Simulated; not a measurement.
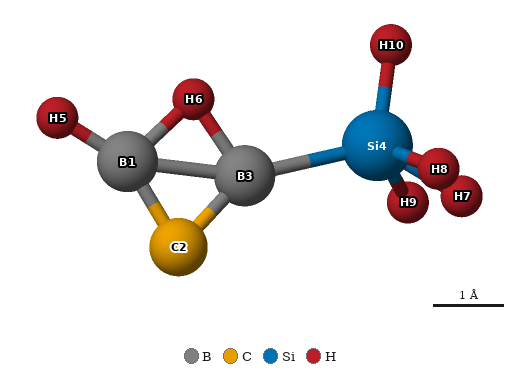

Fig. 1: The structure as given in the input (ball-and-stick view, seen at a tilt; atoms are numbered from 1 in the order of the input). Bond lengths as drawn: B–B 1.71 Å, B–C 1.43 to 1.44 Å, B–H 1.19 to 1.34 Å, B–Si 2.00 Å and H–Si 1.42 to 1.49 Å.

# Geometry relaxation, with input and output: CH6B2Si (part 1 of 2)

CH6B2Si, computed with RKS PBE-D4/def2-SVP.

Figures and captions count atoms from 1; the log counts them from 0 in places.

The input
```yaml
crystal:
  periodic: [false, false, false]
  atoms:
    - {symbol: B, position_ang: [-0.601066, 1.561041, -0.933611]}
    - {symbol: C, position_ang: [0.434468, 0.718042, -1.440730]}
    - {symbol: B, position_ang: [0.013690, 0.146972, -0.186328]}
    - {symbol: Si, position_ang: [0.260616, -1.322203, 1.145096]}
    - {symbol: H, position_ang: [-1.309450, 2.507862, -1.011279]}
    - {symbol: H, position_ang: [-0.935069, 0.966289, 0.224108]}
    - {symbol: H, position_ang: [1.146239, -2.418500, 1.318892]}
    - {symbol: H, position_ang: [-0.016902, -2.633894, 0.499772]}
    - {symbol: H, position_ang: [1.667530, -1.328677, 1.629054]}
    - {symbol: H, position_ang: [-0.637928, -1.182581, 2.322969]}
basis:
  gaussian: {orbitals: def2-SVP}
hamiltonian: {xc: pbe, dispersion: d4}
relax: {f_tol: 0.03, max_steps: 250}
```

Command:
```bash
dft run in.yaml --threads 2 --pin off --events-out ev --progress --plain --max-ram 4352MiB
```

Output
```
Functional definition: PBE
  name "PBE"
  cite "Perdew, Burke & Ernzerhof, Phys. Rev. Lett. 77, 3865 (1996) doi:10.1103/PhysRevLett.77.3865"
  parent pbe
  parameter kappa = 0.804
  parameter beta = 0.06672455060314922
  exchange = pbe_x(kappa = kappa, mu = beta*pi^2/3)
  correlation = pbe_c(beta = beta)
1010 factors; their error is unknown
mean field evaluation 1: about -10330.5658 eV, gradient 6.5e1 eV
mean field evaluation 2: about -10107.0068 eV, gradient 2.0e2 eV
mean field evaluation 4: about -10339.5145 eV, gradient 3.9e1 eV
mean field evaluation 8: about -10344.9491 eV, gradient 2.4e0 eV
mean field evaluation 16: about -10344.9271 eV, gradient 4.8e-2 eV
mean field -10344.92714004 eV, -380.1690603531 hartree, gradient 7.2e-6 eV, S^2 0.000000; 1 other end points of the search recorded, 0 dependent functions left out
the calculation of the forces begins
reference -10344.92717706 eV, -380.1690617134 hartree; 18, 18 occupied and 72, 72 virtual orbitals, 1010 factors
relax step   1: F+E_penalty+E_count = -10345.10862351 eV  Δ(F+E_penalty+E_count) = +0.000e0 eV  max|allowed force component| = 3.614e0 eV/Å  Δτ_max = 0.0000 Å  (60 SCF iters, accepted)
these checks for a lower state are left out or cut short: starts, cluster_reference, orbital_swaps, neighbouring_geometries, increment
1010 factors; their error is unknown
mean field evaluation 32: about -10345.5005 eV, gradient 8.5e0 eV
mean field -10345.63935471 eV, -380.1952337595 hartree, gradient 1.9e-5 eV, S^2 0.000000; 0 other end points of the search recorded, 0 dependent functions left out
[... from here on the field's lines of each further geometry are left out, up to the last ...]
relax step   2: F+E_penalty+E_count = -10345.82111598 eV  Δ(F+E_penalty+E_count) = -7.125e-1 eV  max|allowed force component| = 1.049e0 eV/Å  Δτ_max = 0.1731 Å  (31 SCF iters, accepted)
relax step   3: F+E_penalty+E_count = -10346.09027074 eV  Δ(F+E_penalty+E_count) = -2.692e-1 eV  max|allowed force component| = 1.085e0 eV/Å  Δτ_max = 0.1949 Å  (32 SCF iters, accepted)
relax step   4: F+E_penalty+E_count = -10346.33499080 eV  Δ(F+E_penalty+E_count) = -2.447e-1 eV  max|allowed force component| = 1.560e0 eV/Å  Δτ_max = 0.1927 Å  (38 SCF iters, accepted)
relax step   5: F+E_penalty+E_count = -10346.80080021 eV  Δ(F+E_penalty+E_count) = -4.658e-1 eV  max|allowed force component| = 2.021e0 eV/Å  Δτ_max = 0.1978 Å  (37 SCF iters, accepted)
relax step   6: F+E_penalty+E_count = -10347.42319070 eV  Δ(F+E_penalty+E_count) = -6.224e-1 eV  max|allowed force component| = 1.850e0 eV/Å  Δτ_max = 0.1952 Å  (37 SCF iters, accepted)
relax step   7: F+E_penalty+E_count = -10348.08205870 eV  Δ(F+E_penalty+E_count) = -6.589e-1 eV  max|allowed force component| = 1.303e0 eV/Å  Δτ_max = 0.1946 Å  (36 SCF iters, accepted)
relax step   8: F+E_penalty+E_count = -10348.35813322 eV  Δ(F+E_penalty+E_count) = -2.761e-1 eV  max|allowed force component| = 1.490e0 eV/Å  Δτ_max = 0.1945 Å  (29 SCF iters, accepted)
relax step   9: F+E_penalty+E_count = -10348.50633846 eV  Δ(F+E_penalty+E_count) = -1.482e-1 eV  max|allowed force component| = 2.841e0 eV/Å  Δτ_max = 0.1944 Å  (28 SCF iters, accepted)
relax step  10: F+E_penalty+E_count = -10348.86669751 eV  Δ(F+E_penalty+E_count) = -3.604e-1 eV  max|allowed force component| = 8.123e-1 eV/Å  Δτ_max = 0.1940 Å  (28 SCF iters, accepted)
relax step  11: F+E_penalty+E_count = -10349.01568570 eV  Δ(F+E_penalty+E_count) = -1.490e-1 eV  max|allowed force component| = 3.517e-1 eV/Å  Δτ_max = 0.1947 Å  (28 SCF iters, accepted)
relax step  12: F+E_penalty+E_count = -10349.07802214 eV  Δ(F+E_penalty+E_count) = -6.234e-2 eV  max|allowed force component| = 2.603e-1 eV/Å  Δτ_max = 0.1934 Å  (28 SCF iters, accepted)
relax step  13: F+E_penalty+E_count = -10349.10105603 eV  Δ(F+E_penalty+E_count) = -2.303e-2 eV  max|allowed force component| = 7.439e-2 eV/Å  Δτ_max = 0.1797 Å  (28 SCF iters, accepted)
relax step  14: F+E_penalty+E_count = -10349.10426045 eV  Δ(F+E_penalty+E_count) = -3.204e-3 eV  max|allowed force component| = 8.064e-2 eV/Å  Δτ_max = 0.0828 Å  (29 SCF iters, accepted)
relax step  15: F+E_penalty+E_count = -10349.10618799 eV  Δ(F+E_penalty+E_count) = -1.928e-3 eV  max|allowed force component| = 6.334e-2 eV/Å  Δτ_max = 0.0581 Å  (29 SCF iters, accepted)
relax step  16: F+E_penalty+E_count = -10349.10718990 eV  Δ(F+E_penalty+E_count) = -1.002e-3 eV  max|allowed force component| = 4.764e-2 eV/Å  Δτ_max = 0.0873 Å  (28 SCF iters, accepted)
relax step  17: F+E_penalty+E_count = -10349.10717376 eV  Δ(F+E_penalty+E_count) = +1.614e-5 eV  max|allowed force component| = 3.353e-2 eV/Å  Δτ_max = 0.0284 Å  (29 SCF iters, rejected (line search))
the calculation of the forces begins
reference -10348.96355945 eV, -380.3173960304 hartree; 18, 18 occupied and 72, 72 virtual orbitals, 1010 factors
relax step  18: F+E_penalty+E_count = -10349.10738916 eV  Δ(F+E_penalty+E_count) = -1.993e-4 eV  max|allowed force component| = 3.431e-3 eV/Å  Δτ_max = 0.0138 Å  (30 SCF iters, accepted)
1010 factors; their error is unknown
mean field evaluation 160: about -10348.8295 eV, gradient 7.7e0 eV
```

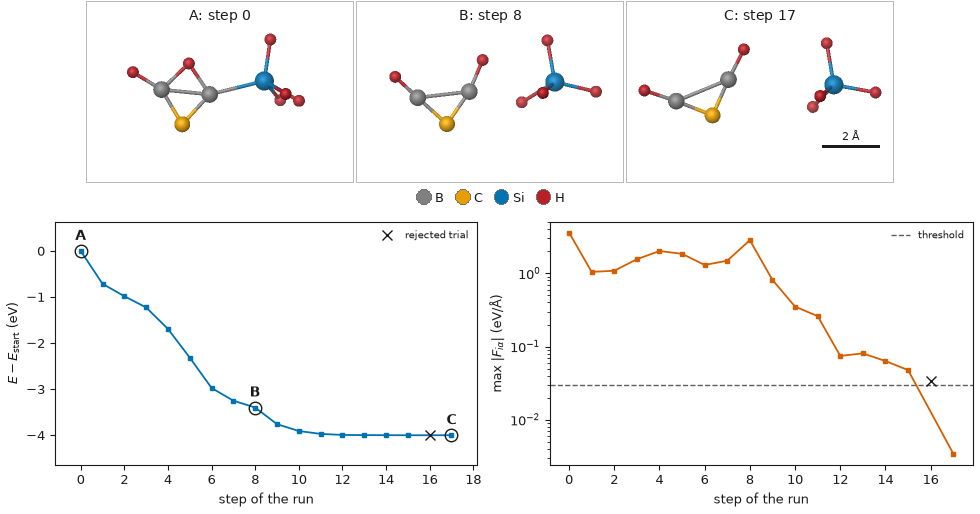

Fig. 2: Frames of the relaxation (ball-and-stick view, seen at a tilt) above the curves, on which the letters mark them (the first geometry is step 0 here and step 1 in the log).

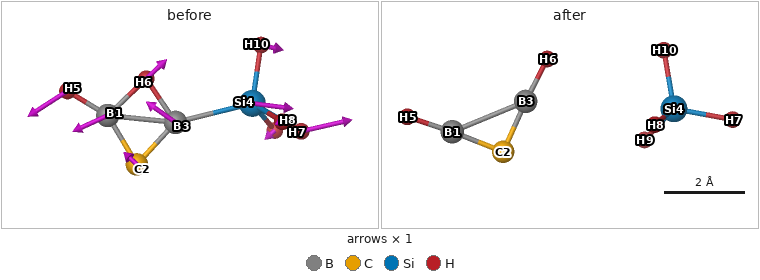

Fig. 3: Before (left) and after (right) the relaxation, at one scale (ball-and-stick view, seen at a tilt). The pink arrows give the displacements, at true length. The energy falls by 3.999 eV in 17 geometry steps. Largest force component: 3.6 eV/Å at the start, 0.0034 eV/Å at the end. The line search rejected the trial step at point 16 (counted from 0) and went back. H7 moves most after the best rigid fit: 1.33 Å. By element the largest moves are H 1.33 Å, Si 1.06 Å, B 0.98 Å, C 0.49 Å. Among the contacts that change: B3–Si4 1.998 → 3.747 Å, B1–H6 1.344 → 3.005 Å, B1–B3 1.713 → 1.996 Å, B3–H6 1.319 → 1.197 Å. Bonds break: B1–H6 (1.34 → 3.00 Å), B3–Si4 (2.00 → 3.75 Å). Among the angles that change: B1–B3–H6 50.6° → 139.1°, C2–B3–H6 103.6° → 177.0°, H7–Si4–H9 50.7° → 109.7°. (Atoms are counted from 1 in the order of the input.)

```
mean field -10348.96351781 eV, -380.3173945001 hartree, gradient 2.1e-5 eV, S^2 0.000000; 1 other end points of the search recorded, 0 dependent functions left out
the calculation of the forces begins
reference -10348.96355945 eV, -380.3173960304 hartree; 18, 18 occupied and 72, 72 virtual orbitals, 1010 factors
Total energy: -10349.10743080 eV, -380.3226832051 hartree
Atom 0 at    -0.542529     2.206126    -1.681683 Å, force    -0.001831     0.000180     0.002121 eV/Å
Atom 1 at     0.216455     1.100626    -1.331407 Å, force    -0.002706    -0.000609     0.000962 eV/Å
Atom 2 at    -0.577390     0.841819    -0.225381 Å, force     0.002353     0.001383    -0.002303 eV/Å
Atom 3 at     0.664703    -2.175415     1.617443 Å, force     0.003431    -0.000507    -0.002257 eV/Å
Atom 4 at    -1.159030     3.169814    -2.034384 Å, force     0.001929    -0.001473    -0.000607 eV/Å
Atom 5 at    -1.225366     0.569743     0.743882 Å, force    -0.000399     0.000636     0.000718 eV/Å
Atom 6 at     1.263123    -3.431689     2.185720 Å, force    -0.002125     0.001803    -0.001053 eV/Å
Atom 7 at    -0.119684    -2.506105     0.379113 Å, force     0.001416    -0.000491     0.001925 eV/Å
Atom 8 at     1.756603    -1.201356     1.278849 Å, force    -0.001687    -0.001185     0.001585 eV/Å
Atom 9 at    -0.254756    -1.559211     2.635791 Å, force    -0.000380     0.000263    -0.001091 eV/Å
Dipole moment:    -0.263302     0.152590     0.120261 e Å
```

Trajectory as extended XYZ (Å, eV, eV/Å), 18 frames, from step=1 to step=18
```
10
Properties=species:S:1:pos:R:3:forces:R:3 step=1 energy=-10345.10862
B    -0.6011    1.5610   -0.9336    0.4782   0.0186  -0.7083
C     0.4345    0.7180   -1.4407    1.1375  -0.7041  -0.7602
B     0.0137    0.1470   -0.1863   -0.4335   1.2322  -0.7750
Si    0.2606   -1.3222    1.1451   -3.3752   3.6139  -0.4835
H    -1.3095    2.5079   -1.0113   -0.4898   0.4044   0.1983
H    -0.9351    0.9663    0.2241   -0.4043  -0.8692   1.6174
H     1.1462   -2.4185    1.3189    2.1999  -3.0298   0.9446
H    -0.0169   -2.6339    0.4998   -0.2206  -0.5208  -0.5917
H     1.6675   -1.3287    1.6291    0.9812   0.2589   0.1283
H    -0.6379   -1.1826    2.3230    0.1267  -0.4041   0.4301
10
Properties=species:S:1:pos:R:3:forces:R:3 step=2 energy=-10345.82112
B    -0.5779    1.5520   -0.9625    0.3932   0.3257  -0.8898
C     0.4928    0.7269   -1.4791    0.1360  -0.2946   0.1084
B     0.0281    0.1653   -0.2297   -0.3773   0.9554  -0.3534
Si    0.1980   -1.2861    1.1572   -1.0484   0.5439   0.0827
H    -1.3326    2.4901   -0.9962   -0.1421   0.0036   0.1564
H    -0.9245    0.9303    0.2612    0.0150  -0.7003   0.7501
H     1.1245   -2.4788    1.4797    0.8534  -1.0485   0.4893
H    -0.0637   -2.5702    0.3775   -0.1324   0.0798  -0.1400
H     1.6858   -1.2328    1.5275    0.1575   0.1405  -0.0478
H    -0.6083   -1.2823    2.4325    0.1451  -0.0054  -0.1559
10
Properties=species:S:1:pos:R:3:forces:R:3 step=3 energy=-10346.09027
B    -0.5566    1.5647   -0.9901    0.3705   0.4408  -1.0851
C     0.5204    0.7266   -1.4879   -0.4488   0.0700   0.5582
B     0.0286    0.1956   -0.2375   -0.1295   0.4288  -0.0752
Si    0.1701   -1.3090    1.1495    0.3546  -0.9764   0.1842
H    -1.3483    2.4800   -0.9848    0.0135  -0.1204   0.1226
H    -0.9180    0.8768    0.3121    0.1606  -0.4924   0.3462
H     1.1773   -2.5338    1.6590    0.0199   0.0265   0.0762
H    -0.1427   -2.5306    0.2743   -0.0678   0.3505   0.1181
H     1.6935   -1.1644    1.4372   -0.2577   0.1353  -0.1212
H    -0.6023   -1.2916    2.4361   -0.0153   0.1371  -0.1240
10
Properties=species:S:1:pos:R:3:forces:R:3 step=4 energy=-10346.33499
B    -0.5321    1.5799   -1.0326    0.5142   0.4310  -1.2003
C     0.5632    0.7320   -1.4514   -0.8639   0.2408   0.7564
B     0.0241    0.2173   -0.2185    0.1723   0.2024  -0.0896
Si    0.1635   -1.3977    1.1469    1.5020  -1.5600   0.6225
H    -1.3547    2.4682   -0.9982    0.0890  -0.1870   0.1037
H    -0.9000    0.7819    0.4073    0.0739  -0.3854   0.3089
H     1.2536   -2.5820    1.8293   -0.7134   0.4429  -0.3483
H    -0.2721   -2.4949    0.1628    0.0819   0.4598   0.3004
H     1.6919   -1.0300    1.3032   -0.7729   0.2023  -0.2850
H    -0.6153   -1.2604    2.4191   -0.0831   0.1533  -0.1686
10
Properties=species:S:1:pos:R:3:forces:R:3 step=5 energy=-10346.80080
B    -0.5154    1.5983   -1.0728    0.7352   0.1883  -1.2323
C     0.5701    0.7279   -1.4247   -0.9441   0.1805   0.9049
B     0.0293    0.2336   -0.1901    0.0581   0.5472  -0.3717
Si    0.2117   -1.4967    1.1784    2.0206  -1.7334   1.1839
H    -1.3461    2.4635   -1.0241   -0.0449  -0.0345   0.1087
H    -0.8906    0.6985    0.5008    0.2635  -0.6067   0.3543
H     1.2385   -2.6535    1.9080   -0.9961   0.6056  -0.5773
H    -0.3268   -2.4613    0.1111    0.1320   0.5591   0.2662
H     1.6813   -0.8700    1.1874   -1.1781   0.1413  -0.3543
H    -0.6298   -1.2261    2.3941   -0.0462   0.1527  -0.2825
```

Timing: the run behind this (10 atoms in its input) took 12 s (wall time) on 2 threads of AMD EPYC 9R45. The host was shared, so the time is rough. The program was a development build.
